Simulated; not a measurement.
**Single-point calculation of AlSiH3Cl (charge −1)**

- system: AlSiH3Cl, charge −1
- method: RKS PBE0-D4/def2-TZVPPD

The geometry comes from this level: PBE0-D4/def2-TZVPD.

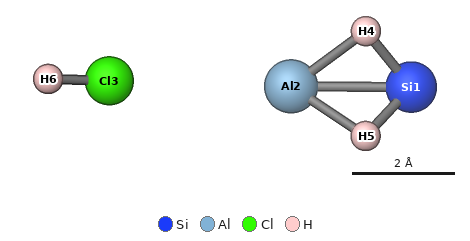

*The structure (ball-and-stick view, seen at a tilt; atoms are numbered from 1 in the order of the input). Sticks mark near contacts.*

Bond lengths as drawn: Al–H 1.94 Å, Al–Si 2.37 Å, Cl–H 1.29 Å and H–Si 1.60 Å.

### Key numbers

| quantity | value |
| --- | --- |
| outcome | converged |
| total energy | −27035.9193 eV |
| mean-field energy | −27035.8064 eV |
| dispersion energy | −0.1128 eV |
| SCF solution under orbital rotations | stable |
| HOMO | 0.04 eV |
| LUMO | 2.25 eV |
| hardware | 2 threads of Arm Neoverse V1, 23 GiB of memory available, shared host |
| wall time | 4.1 s (CPU time 7.9 s) |
| peak memory | 0.39 GiB |

### Remarks

The highest filled orbital lies above zero: either the extra electron isn't bound at this level, or the self-interaction error of the functional lifts the level.

### Input
```yaml
crystal:
  periodic: [false, false, false]
  atoms:
    - {symbol: Si, position_ang: [-0.649894, -0.763468, -2.323306]}
    - {symbol: Al, position_ang: [0.348588, 0.165879, -0.387510]}
    - {symbol: Cl, position_ang: [0.813397, 2.044275, 2.919194]}
    - {symbol: H, position_ang: [-1.149557, -0.983322, -0.819443]}
    - {symbol: H, position_ang: [-0.760269, 0.763540, -1.858763]}
    - {symbol: H, position_ang: [0.958477, 2.682345, 4.035718]}
basis:
  gaussian: {orbitals: "def2-TZVPPD.json"}
total_charge: -1
hamiltonian: {xc: pbe0, dispersion: d4}
output: {orbitals: {seedname: orbitals}}
```

Command:
```bash
dft run in.yaml --threads 2 --pin off --events-out ev --progress --plain --max-ram 4352MiB
```

### The program's output
```
Functional definition: PBE0
  name "PBE0"
  cite "Adamo & Barone, J. Chem. Phys. 110, 6158 (1999) doi:10.1063/1.478522"
  cite "Perdew, Burke & Ernzerhof, Phys. Rev. Lett. 77, 3865 (1996) doi:10.1103/PhysRevLett.77.3865"
  parent pbe
  parameter a = 0.25
  parameter kappa = 0.804
  parameter beta = 0.06672455060314922
  exchange = (1 - a)*pbe_x(kappa = kappa, mu = beta*pi^2/3) + a*exact_x
  correlation = pbe_c(beta = beta)
1144 factors; their error is unknown
mean field evaluation 1: about -27033.8306 eV, gradient 2.1e1 eV
mean field evaluation 2: about -27021.8159 eV, gradient 4.7e1 eV
mean field evaluation 4: about -27035.7073 eV, gradient 2.9e0 eV
mean field evaluation 8: about -27035.7310 eV, gradient 9.7e-2 eV
mean field evaluation 16: about -27035.8064 eV, gradient 8.2e-5 eV
mean field -27035.80639871 eV, -993.5475596249 hartree, gradient 2.4e-5 eV, S^2 0.000000; 0 other end points of the search recorded, 0 dependent functions left out
reference -27035.80644161 eV, -993.5475612013 hartree; 24, 24 occupied and 174, 174 virtual orbitals, 1144 factors
Total energy: -27035.91928343 eV, -993.5517080619 hartree
```

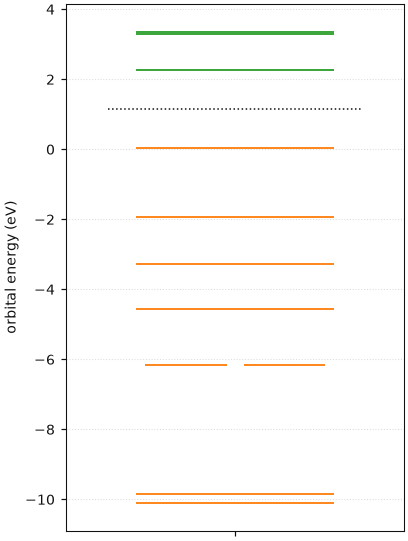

*Orbital energies near the frontier; the dotted line parts filled from empty levels, and levels within 0.02 eV of each other stand side by side.*

Highest filled 0.04 eV, lowest empty 2.25 eV, 2.21 eV apart.
